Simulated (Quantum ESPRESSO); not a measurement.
# Counting the atoms in a cell of RbBr

RbBr, cubic, space group Fm3̄m (No. 225), with a = 6.664 Å. Cell and atoms were relaxed with LDA in Quantum ESPRESSO.

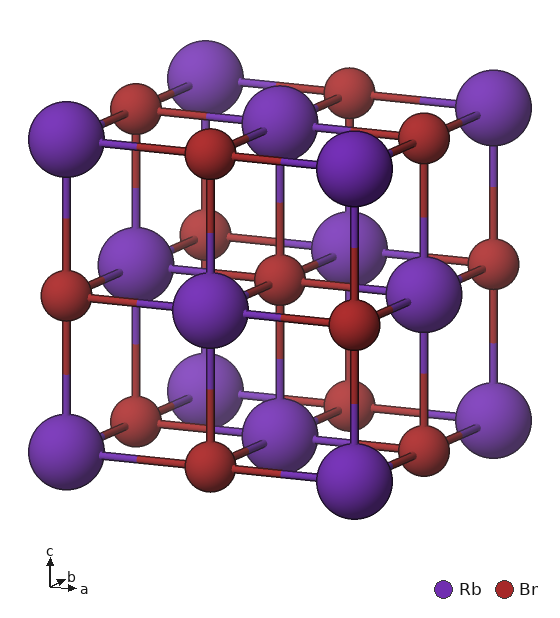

An atom on a face belongs half to this cell, one on an edge a quarter and one at a corner an eighth, since the neighbouring cells share it. That gives:

| element | place | drawn | share of each | atoms |
| --- | --- | --- | --- | --- |
| Rb | at a corner | 8 | 1/8 | 1 |
| Rb | on a face | 6 | 1/2 | 3 |
| Br | on an edge | 12 | 1/4 | 3 |
| Br | inside | 1 | 1 | 1 |

So the cell holds 4 Rb and 4 Br, which is four formula units of RbBr.

Its volume is 295.98 Å³ and the atoms in it weigh 661.49 u, so the density is 661.49 × 1.6605 / 295.98 = 3.71 g/cm³.

Run time: 35 s on 4 MPI ranks of Arm Neoverse V1, shared host (Quantum ESPRESSO's pw.x, cell relaxation, LDA, RbBr, 2 atoms, k-mesh 6×6×6, cutoff 612.3 eV).

[This study's Quantum ESPRESSO runs used version 7.5.]
